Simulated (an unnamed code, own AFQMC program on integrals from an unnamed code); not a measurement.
# CHB (singlet): quantum Monte Carlo beside coupled cluster, 6-31G

Aim: compute CHB (singlet) with auxiliary-field quantum Monte Carlo on the same integrals as coupled cluster, and set the energies side by side.

Program: unnamed code, Gaussian basis, and an in-house AFQMC program on its integrals; all values are calculated. Level of theory: 6-31G, frozen cores. These are calculated values, not measurements.

To be run: Full CI; PBE (unrestricted); r2SCAN (unrestricted); CCSD(T) on RHF; PBE0 (unrestricted); B3LYP (unrestricted); wB97M-V (unrestricted); Full CI in the symmetry of the determinant; B2PLYP (unrestricted); Full CI; CCSDT(Q) on RHF; CCSDTQ on RHF; CCSD(T) on RHF; CCSD(T) on RHF; PBE (unrestricted); r2SCAN (unrestricted); PBE0 (unrestricted); B3LYP (unrestricted); wB97M-V (unrestricted); B2PLYP (unrestricted); Phaseless AFQMC, CISD trial on RHF; UHF; CCSD(T) on UHF; Full CI; CCSDT(Q) on UHF; CCSDTQ on UHF; Phaseless AFQMC, CISD trial on UHF.

1 further run of the same task is left out (it didn't finish).

### Step 1. What is computed

The geometry is a PBE0/def2-TZVP stationary point (not a proven minimum) of the parent state, kept for this charge and spin.

3 atoms, charge 0, spin multiplicity 1.

Atoms are counted from 1 here; the program's logs count them from 0.

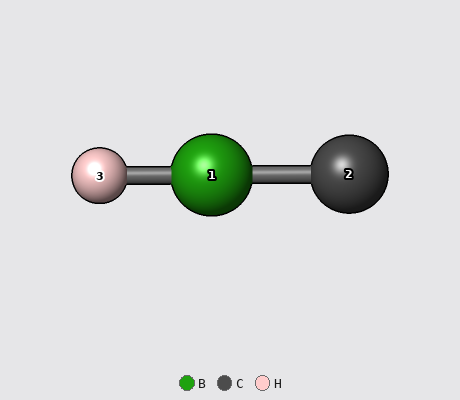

The structure; boron green, carbon dark grey, hydrogen pink; atoms are numbered from 1 in the order of the file.

Coordinates:

```mol
CHB
  3D, bonds by distance, orders not assigned

  3  2  0  0  0  0  0  0  0  0999 V2000
    0.0000    0.0000    0.0901 B   0  0
    0.0000    0.0000   -1.3588 C   0  0
    0.0000    0.0000    1.2688 H   0  0
  1  2  8  0
  1  3  8  0
M  END
```

### Step 2. Full CI

in.yaml reads:

```yaml
crystal:
  periodic: [false, false, false]
  atoms:
    - {symbol: B, position_ang: [0.000000, 0.000000, 0.090069]}
    - {symbol: C, position_ang: [0.000000, 0.000000, -1.358850]}
    - {symbol: H, position_ang: [0.000000, 0.000000, 1.268781]}
basis:
  gaussian: {orbitals: 6-31G}
correlation: {method: fci, electrons: outside_noble_gas}
```

On the command line:

```sh
dft run in.yaml --threads 1 --pin off --events-out ev --progress --plain --max-ram 24576MiB --backend cuda --devices 0, --max-vram 18GiB
```

What it wrote (excerpt; [...] marks lines left out):

```text
Functional definition: HF
  name "HF"
  cite "Fock, Z. Phys. 61, 126 (1930) doi:10.1007/BF01340294"
  parent pbe
[...]
443 factors; integrals over basis functions are off by at most 1.0e-7 eV
[...]
mean field -1710.70478919 eV, -62.8672414452 hartree, gradient 2.3e-6 eV, S^2 0.000000; 5 other end points of the search recorded, 0 dependent functions left out; unrestricted orbitals would lower it
determinant -1710.70478919 eV, -62.8672414452 hartree, with singles and doubles -1714.43052650 eV, -63.0041597661 hartree
determinant -1707.32448684 eV, -62.7430176253 hartree, with singles and doubles -1712.36106951 eV, -62.9281086243 hartree
2 core orbitals not correlated: weight in the atoms' cores, before any rotation towards them, 1.000 or more for the frozen orbitals, at most 0.000 for the correlated occupied ones
reference -1710.70478919 eV, -62.8672414452 hartree; 4, 4 occupied and 14, 14 virtual orbitals, 443 factors
state -1714.64728644 eV, -63.0121255471 hartree
Total energy: -1714.64728644 eV, -63.0121255471 hartree
```

It took 8.5 s on 1 × NVIDIA H100 80GB HBM3 with 1 thread of AMD EPYC 7R13 (Zen 3), shared host.

From the report: 2,340,352 determinants, symmetry A2.

### Step 3. PBE (unrestricted)

in.yaml, as its differences from that of step 2:

```diff
@@ -8,2 +8,4 @@
   gaussian: {orbitals: 6-31G}
-correlation: {method: fci, electrons: outside_noble_gas}
+magnetization: {spin_polarized: true, initial_magnetization: 0}
+hamiltonian: {xc: {name: PBE}}
+output: {orbitals: {seedname: orbitals}}
```

On the command line:

```sh
dft run in.yaml --threads 1 --pin off --events-out ev --progress --plain --max-ram 8192MiB --backend cpu
```

What it wrote (excerpt; [...] marks lines left out):

```text
Functional definition: PBE
  name "PBE"
  cite "Perdew, Burke & Ernzerhof, Phys. Rev. Lett. 77, 3865 (1996) doi:10.1103/PhysRevLett.77.3865"
  parent pbe
[...]
285 factors; integrals over basis functions are off by at most 2.2e-4 eV
[...]
mean field -1719.66956525 eV, -63.1966908891 hartree, gradient 2.5e-6 eV, S^2 1.000000; 15 other end points of the search recorded, 0 dependent functions left out
reference -1719.66958669 eV, -63.1966916771 hartree; 6, 6 occupied and 14, 14 virtual orbitals, 285 factors
Total energy: -1719.66958669 eV, -63.1966916771 hartree
```

It took 2 s on 1 thread of AMD EPYC 7R13 (Zen 3), shared host.

From the report: ⟨S²⟩ of the determinant 1.000 (pure singlet: 0.00). The determinant is far from a pure spin state, so its energy mixes those of several spin states (harmless only where they are near-degenerate, as at dissociation).

### Step 4. r2SCAN (unrestricted)

in.yaml, as its differences from that of step 3:

```diff
@@ -9,3 +9,2 @@
 magnetization: {spin_polarized: true, initial_magnetization: 0}
-hamiltonian: {xc: {name: PBE}}
-output: {orbitals: {seedname: orbitals}}
+hamiltonian: {xc: {name: r2SCAN}}
```

The command is unchanged.

What it wrote (excerpt; [...] marks lines left out):

```text
Functional definition: r2SCAN
  name "r2SCAN"
  cite "Furness, Kaplan, Ning, Perdew & Sun, J. Phys. Chem. Lett. 11, 8208 (2020) doi:10.1021/acs.jpclett.0c02405"
  cite "Furness, Kaplan, Ning, Perdew & Sun, J. Phys. Chem. Lett. 11, 9248 (2020) doi:10.1021/acs.jpclett.0c03077"
  parent r2scan
[...]
285 factors; integrals over basis functions are off by at most 2.2e-4 eV
[...]
mean field -1721.19814293 eV, -63.2528650828 hartree, gradient 5.1e-6 eV, S^2 1.000000; 14 other end points of the search recorded, 0 dependent functions left out
reference -1721.19814835 eV, -63.2528652818 hartree; 6, 6 occupied and 14, 14 virtual orbitals, 285 factors
Total energy: -1721.19814835 eV, -63.2528652818 hartree
```

Run time: 3.3 s. Hardware: 1 thread of AMD EPYC 7R13 (Zen 3), shared host.

From the report: ⟨S²⟩ of the determinant 1.000 (pure singlet: 0.00). The determinant is far from a pure spin state, so its energy mixes those of several spin states (harmless only where they are near-degenerate, as at dissociation).

### Step 5. CCSD(T) on RHF

in.yaml, as its differences from that of step 4:

```diff
@@ -8,3 +8,3 @@
   gaussian: {orbitals: 6-31G}
-magnetization: {spin_polarized: true, initial_magnetization: 0}
-hamiltonian: {xc: {name: r2SCAN}}
+magnetization: {spin_polarized: false}
+correlation: {method: ccsd_t, electrons: outside_noble_gas, hamiltonian_folder: ham}
```

On the command line:

```sh
dft run in.yaml --threads 1 --pin off --events-out ev --progress --plain --max-ram 24576MiB --backend cuda --devices 0, --max-vram 18GiB
```

What it wrote (excerpt; [...] marks lines left out):

```text
Functional definition: HF
  name "HF"
  cite "Fock, Z. Phys. 61, 126 (1930) doi:10.1007/BF01340294"
  parent pbe
[...]
285 factors; integrals over basis functions are off by at most 2.2e-4 eV
[...]
mean field -1710.70477342 eV, -62.8672408657 hartree, gradient 2.3e-6 eV, S^2 0.000000; 5 other end points of the search recorded, 0 dependent functions left out; unrestricted orbitals would lower it
[...]
reference -1710.70477342 eV, -62.8672408657 hartree; 4, 4 occupied and 14, 14 virtual orbitals, 285 factors
second order -2.89093970 eV of doubles, -0.00000000 eV of singles
cycle   1  -3.72588851 eV  change   -1.6e-4 eV  update   2.8e-3
[...]
cycle  11  -3.72891312 eV  change   -4.1e-6 eV  update   5.5e-6
perturbative correction -0.11506749 eV, -0.0042286522 hartree
Total energy: -1714.54875403 eV, -63.0085045477 hartree
```

Wall time 5.5 s (1 × NVIDIA H100 80GB HBM3 with 1 thread of AMD EPYC 7R13 (Zen 3), shared host).

From the report: correlation -3.8440 eV; T1 0.013; largest double amplitude 0.16.

This run also writes the integrals to the folder ham.

### Step 6. PBE0 (unrestricted)

in.yaml, as its differences from that of step 5:

```diff
@@ -8,3 +8,4 @@
   gaussian: {orbitals: 6-31G}
-magnetization: {spin_polarized: false}
-correlation: {method: ccsd_t, electrons: outside_noble_gas, hamiltonian_folder: ham}
+magnetization: {spin_polarized: true, initial_magnetization: 0}
+hamiltonian: {xc: {name: PBE0}}
+output: {orbitals: {seedname: orbitals}}
```

On the command line:

```sh
dft run in.yaml --threads 1 --pin off --events-out ev --progress --plain --max-ram 8192MiB --backend cpu
```

What it wrote (excerpt; [...] marks lines left out):

```text
Functional definition: PBE0
  name "PBE0"
  cite "Adamo & Barone, J. Chem. Phys. 110, 6158 (1999) doi:10.1063/1.478522"
  cite "Perdew, Burke & Ernzerhof, Phys. Rev. Lett. 77, 3865 (1996) doi:10.1103/PhysRevLett.77.3865"
  parent pbe
[...]
285 factors; integrals over basis functions are off by at most 2.2e-4 eV
[...]
mean field -1719.90156534 eV, -63.2052167352 hartree, gradient 1.4e-6 eV, S^2 1.000000; 6 other end points of the search recorded, 0 dependent functions left out
reference -1719.90158159 eV, -63.2052173322 hartree; 6, 6 occupied and 14, 14 virtual orbitals, 285 factors
Total energy: -1719.90158159 eV, -63.2052173322 hartree
```

Wall time 0.81 s (1 thread of AMD EPYC 7R13 (Zen 3), shared host).

From the report: ⟨S²⟩ of the determinant 1.000 (pure singlet: 0.00). The determinant is far from a pure spin state, so its energy mixes those of several spin states (harmless only where they are near-degenerate, as at dissociation).

### Step 7. B3LYP (unrestricted)

in.yaml, as its differences from that of step 6:

```diff
@@ -9,3 +9,2 @@
 magnetization: {spin_polarized: true, initial_magnetization: 0}
-hamiltonian: {xc: {name: PBE0}}
-output: {orbitals: {seedname: orbitals}}
+hamiltonian: {xc: {name: B3LYP}}
```

Launched as before.

What it wrote (excerpt; [...] marks lines left out):

```text
Functional definition: B3LYP
  name "B3LYP"
  cite "Stephens, Devlin, Chabalowski & Frisch, J. Phys. Chem. 98, 11623 (1994) doi:10.1021/j100096a001"
  cite "Becke, Phys. Rev. A 38, 3098 (1988) doi:10.1103/PhysRevA.38.3098"
  cite "Lee, Yang & Parr, Phys. Rev. B 37, 785 (1988) doi:10.1103/PhysRevB.37.785"
  cite "Vosko, Wilk & Nusair, Can. J. Phys. 58, 1200 (1980) doi:10.1139/p80-159"
[...]
285 factors; integrals over basis functions are off by at most 2.2e-4 eV
[...]
mean field -1722.54892169 eV, -63.3025052865 hartree, gradient 1.1e-5 eV, S^2 1.000000; 8 other end points of the search recorded, 0 dependent functions left out
reference -1722.54909094 eV, -63.3025115063 hartree; 6, 6 occupied and 14, 14 virtual orbitals, 285 factors
Total energy: -1722.54909094 eV, -63.3025115063 hartree
```

It took 0.96 s on 1 thread of AMD EPYC 7R13 (Zen 3), shared host.

From the report: ⟨S²⟩ of the determinant 1.000 (pure singlet: 0.00). The determinant is far from a pure spin state, so its energy mixes those of several spin states (harmless only where they are near-degenerate, as at dissociation).

### Step 8. wB97M-V (unrestricted)

in.yaml, as its differences from that of step 7:

```diff
@@ -9,2 +9,3 @@
 magnetization: {spin_polarized: true, initial_magnetization: 0}
-hamiltonian: {xc: {name: B3LYP}}
+hamiltonian: {xc: {name: wB97M-V}}
+output: {orbitals: {seedname: orbitals}}
```

Same command.

What it wrote (excerpt; [...] marks lines left out):

```text
Functional definition: wB97M-V
  name "wB97M-V"
  cite "Mardirossian & Head-Gordon, J. Chem. Phys. 144, 214110 (2016) doi:10.1063/1.4952647"
  cite "Becke, J. Chem. Phys. 107, 8554 (1997) doi:10.1063/1.475007"
  cite "Vydrov & Van Voorhis, J. Chem. Phys. 133, 244103 (2010) doi:10.1063/1.3521275"
  # Of w^i u^j: cxij and so on, Table III.
[...]
  gx(w, u) = 1 - cx + cx01*u + cx10*w
[...]
285 factors; integrals over basis functions are off by at most 2.2e-4 eV
91 factors; integrals over basis functions are off by at most 7.6e-6 eV
[...]
mean field -1721.41988492 eV, -63.2610139504 hartree, gradient 1.5e-5 eV, S^2 1.000000; 7 other end points of the search recorded, 0 dependent functions left out
reference -1721.41990653 eV, -63.2610147445 hartree; 6, 6 occupied and 14, 14 virtual orbitals, 285 factors
Total energy: -1721.41990653 eV, -63.2610147445 hartree
```

Run time: 2.5 s. Hardware: 1 thread of AMD EPYC 7R13 (Zen 3), shared host.

From the report: ⟨S²⟩ of the determinant 1.000 (pure singlet: 0.00). The determinant is far from a pure spin state, so its energy mixes those of several spin states (harmless only where they are near-degenerate, as at dissociation).

### Step 9. Full CI in the symmetry of the determinant

in.yaml reads:

```yaml
crystal:
  periodic: [false, false, false]
  atoms:
    - {symbol: B, position_ang: [0.000000, 0.000000, 0.090069]}
    - {symbol: C, position_ang: [0.000000, 0.000000, -1.358850]}
    - {symbol: H, position_ang: [0.000000, 0.000000, 1.268781]}
basis:
  gaussian: {orbitals: 6-31G, occupation: {up: {"A1": 5, "B1": 1}, down: {"A1": 5, "B1": 1}}}
correlation: {method: fci, electrons: outside_noble_gas}
```

On the command line:

```sh
dft run in.yaml --threads 1 --pin off --events-out ev --progress --plain --max-ram 24576MiB --backend cuda --devices 0, --max-vram 18GiB
```

What it wrote (excerpt; [...] marks lines left out):

```text
Functional definition: HF
  name "HF"
  cite "Fock, Z. Phys. 61, 126 (1930) doi:10.1007/BF01340294"
  parent pbe
[...]
443 factors; integrals over basis functions are off by at most 1.0e-7 eV
[...]
mean field -1710.70478919 eV, -62.8672414452 hartree, gradient 2.1e-6 eV, S^2 0.000000; 0 other end points of the search recorded, 0 dependent functions left out; unrestricted orbitals would lower it
2 core orbitals not correlated: weight in the atoms' cores, before any rotation towards them, 1.000 or more for the frozen orbitals, at most 0.000 for the correlated occupied ones
reference -1710.70478919 eV, -62.8672414452 hartree; 4, 4 occupied and 14, 14 virtual orbitals, 443 factors
state -1714.64728642 eV, -63.0121255463 hartree
Total energy: -1714.64728642 eV, -63.0121255463 hartree
```

Run time: 4.9 s. Hardware: 1 × NVIDIA H100 80GB HBM3 with 1 thread of AMD EPYC 7R13 (Zen 3), shared host.

From the report: 2,341,648 determinants, symmetry A1.

### Step 10. B2PLYP (unrestricted)

in.yaml reads:

```yaml
crystal:
  periodic: [false, false, false]
  atoms:
    - {symbol: B, position_ang: [0.000000, 0.000000, 0.090069]}
    - {symbol: C, position_ang: [0.000000, 0.000000, -1.358850]}
    - {symbol: H, position_ang: [0.000000, 0.000000, 1.268781]}
basis:
  gaussian: {orbitals: 6-31G}
magnetization: {spin_polarized: true, initial_magnetization: 0}
hamiltonian: {xc: {name: B2PLYP}}
correlation: {electrons: outside_noble_gas}
```

On the command line:

```sh
dft run in.yaml --threads 1 --pin off --events-out ev --progress --plain --max-ram 8192MiB --backend cpu
```

What it wrote (excerpt; [...] marks lines left out):

```text
Functional definition: B2PLYP
  name "B2PLYP"
  cite "Grimme, J. Chem. Phys. 124, 034108 (2006) doi:10.1063/1.2148954"
  cite "Becke, Phys. Rev. A 38, 3098 (1988) doi:10.1103/PhysRevA.38.3098"
  cite "Lee, Yang & Parr, Phys. Rev. B 37, 785 (1988) doi:10.1103/PhysRevB.37.785"
[...]
285 factors; integrals over basis functions are off by at most 2.2e-4 eV
[...]
mean field -1718.84757736 eV, -63.1664833913 hartree, gradient 8.3e-7 eV, S^2 1.000000; 7 other end points of the search recorded, 0 dependent functions left out
2 core orbitals not correlated: weight in the atoms' cores, before any rotation towards them, 1.000 or more for the frozen orbitals, at most 0.000 for the correlated occupied ones
reference -1718.84768640 eV, -63.1664873985 hartree; 4, 4 occupied and 14, 14 virtual orbitals, 285 factors
second order -3.42779251 eV of doubles, -0.00000000 eV of singles
Total energy: -1719.77319038 eV, -63.2004990423 hartree
```

Wall time 0.84 s (1 thread of AMD EPYC 7R13 (Zen 3), shared host).

From the report: ⟨S²⟩ of the determinant 1.000 (pure singlet: 0.00). The determinant is far from a pure spin state, so its energy mixes those of several spin states (harmless only where they are near-degenerate, as at dissociation).

### Step 11. Full CI

in.yaml reads:

```yaml
hamiltonian:
  integrals:
    folder: ../ham
correlation: {method: fci}
```

On the command line:

```sh
dft run in.yaml --threads 1 --pin off --events-out ev --progress --plain --max-ram 24576MiB --backend cuda --devices 0, --max-vram 18GiB
```

What it wrote:

```text
Functional definition: HF
  name "HF"
  cite "Fock, Z. Phys. 61, 126 (1930) doi:10.1007/BF01340294"
  parent pbe
  exchange = exact_x
  correlation = 0
reference -1710.70477342 eV, -62.8672408657 hartree; 4, 4 occupied and 14, 14 virtual orbitals, 285 factors
state -1714.64725876 eV, -63.0121245298 hartree
Total energy: -1714.64725876 eV, -63.0121245298 hartree
```

Wall time 9 s (1 × NVIDIA H100 80GB HBM3 with 1 thread of AMD EPYC 7R13 (Zen 3), shared host).

From the report: 2,341,648 determinants.

### Step 12. CCSDT(Q) on RHF

in.yaml reads:

```yaml
crystal:
  periodic: [false, false, false]
  atoms:
    - {symbol: B, position_ang: [0.000000, 0.000000, 0.090069]}
    - {symbol: C, position_ang: [0.000000, 0.000000, -1.358850]}
    - {symbol: H, position_ang: [0.000000, 0.000000, 1.268781]}
basis:
  gaussian: {orbitals: 6-31G}
magnetization: {spin_polarized: false}
correlation: {method: ccsdt_q, electrons: outside_noble_gas}
```

Launched as before.

What it wrote (excerpt; [...] marks lines left out):

```text
Functional definition: HF
  name "HF"
  cite "Fock, Z. Phys. 61, 126 (1930) doi:10.1007/BF01340294"
  parent pbe
[...]
443 factors; integrals over basis functions are off by at most 1.0e-7 eV
[...]
mean field -1710.70478919 eV, -62.8672414452 hartree, gradient 2.3e-6 eV, S^2 0.000000; 5 other end points of the search recorded, 0 dependent functions left out; unrestricted orbitals would lower it
[...]
reference -1710.70478919 eV, -62.8672414452 hartree; 4, 4 occupied and 14, 14 virtual orbitals, 443 factors
second order -2.89096620 eV of doubles, -0.00000000 eV of singles
cycle   1  -3.37320665 eV  change   -4.8e-1 eV  update   7.6e-2
[...]
cycle  30  -3.88508822 eV  change   -2.6e-7 eV  update   2.5e-7
perturbative correction -0.03130955 eV, -0.0011506046 hartree
Total energy: -1714.62118695 eV, -63.0111664086 hartree
```

Run time: 4.1 s. Hardware: 1 × NVIDIA H100 80GB HBM3 with 1 thread of AMD EPYC 7R13 (Zen 3), shared host.

From the report: correlation -3.9164 eV; T1 0.013; largest double amplitude 0.44.

(Continued in part 2 of 3.)
